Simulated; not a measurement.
A structure file:

```cif
data_structure
_symmetry_space_group_name_H-M 'P 1'
_symmetry_Int_Tables_number 1
_cell_length_a 3.8060
_cell_length_b 3.8060
_cell_length_c 3.8060
_cell_angle_alpha 90.000
_cell_angle_beta 90.000
_cell_angle_gamma 90.000
_cell_volume 55.13
loop_
_atom_site_label
_atom_site_type_symbol
_atom_site_fract_x
_atom_site_fract_y
_atom_site_fract_z
_atom_site_occupancy
Rh1 Rh 0.00000 0.00000 0.00000 1
Rh2 Rh 0.00000 0.50000 0.50000 1
Rh3 Rh 0.50000 0.00000 0.50000 1
Rh4 Rh 0.50000 0.50000 0.00000 1
```

Describe what this structure looks like.

Answer. The element is rhodium. The symmetry is that of Fm-3m (No. 225), on a face-centred cubic lattice. This arrangement goes by the name face-centred cubic (Cu type). The cell holds four atoms. Rh is coordinated by twelve Rh in a cuboctahedral arrangement at 2.69 Å. The bonds build a three-dimensional framework.

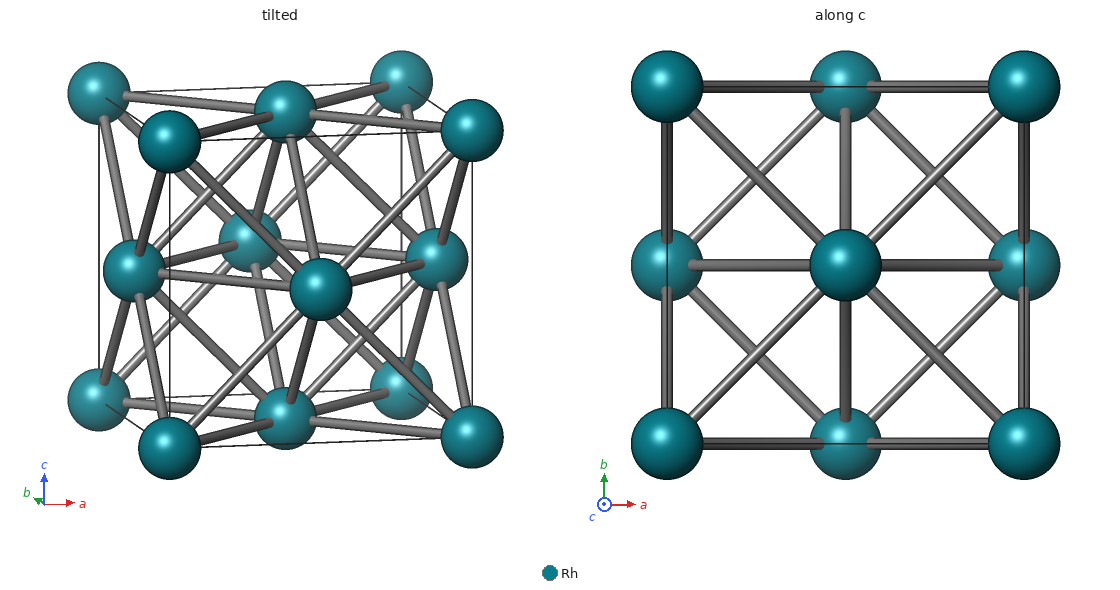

This ball-and-stick model is shown slightly off an axis and along the c axis. The frame is the conventional unit cell; atoms at its boundary are shown with their periodic copies.

The starting point was a structure based on an entry of the Materials Project. Earlier steps of the study may have refined or changed the cell and positions. An electronic-structure calculation with the program was run on it.

At this level of theory the cell isn't at rest (stretched, at -11 GPa), so its distances can differ from those at equilibrium, the more so the softer the solid.

A run of the LDA single point behind this needed 0.44 s (wall time) on 8 threads of Intel Xeon at 2.7 GHz, with a peak memory of 0.28 GiB. Launch command: `dft run input.yaml --threads 8 --pin off --max-ram 20480MiB --backend cpu --events-out ev --progress --plain --runs-dir out`. The host was shared, and the program was a development build.
